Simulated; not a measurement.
NiAgO2, space group P6_3/mmc: site moment.

Method: PBE with U = 6 eV on Ni d; plane-wave spin-polarised DFT, collinear, default PAW files, self-consistent single point. Settings: cutoff 420 eV, 10×10×2 k-mesh, Fermi-Dirac occupations, smearing width 0.02 eV, initial order ferro ++, supercell matrix ([1, 0, 0], [0, 1, 0], [0, 0, 1]), start orbitals atoms, PAW set soft 2, starting moments 2 2 0 0 0 0 0 0 μB. The run is spin-polarised, with a total moment of 2.00 μB a cell. The program's warnings: filled band counts differ across k points. Functional: PBE with U = 6 eV on Ni d. The state is ferromagnetic and need not be the lowest. The cell is a computed entry of a database, at its computed volume; whether it is the phase that this substance takes at low temperature was not checked, so the results belong to this structure alone. This state has no gap, for one spin at least. Whether the real crystal is a metal was not checked: correlation or a distortion that this level or cell lacks can open a gap in such compounds, and a U can create order in a metal.

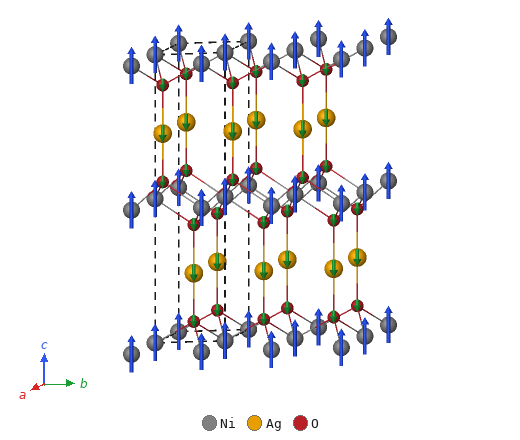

Site moment as arrows, the longest 1.41 μB. Up and down stand for the sign. Arrows give size and sign along the axis of quantisation, drawn up and down the page. Each arrow also spans its atom, so small moments look longer than they are. The two directions have two colours. Bonds to atoms that aren't drawn are left out. 2×3×1 cells are drawn. Some periodic images of atoms are drawn too.

Question: Read off the main features.

The site moments add up to 1.92 μB, near the cell's 2.00 μB; the rest lies between the atoms. Symmetry leaves 3 kinds of site among the 8 atoms, and equivalent atoms carry values of equal size. Of the site moment by atom, the largest in size is 1.41 μB, on Ni1.

The run (SCF, PBE+U, spin-polarised, NiAgO2, 8 atoms, k-mesh 10×10×2, cutoff 420 eV) took 27 s on 4 threads of Arm Neoverse V1, shared host.

[Hosts, paths, dates, database ids (printed as entryN), source tags and the programs' standing remarks are cut or masked in the printed files.]

[Where a cell is said to come from a database of computed structures, the database is the Materials Project.]
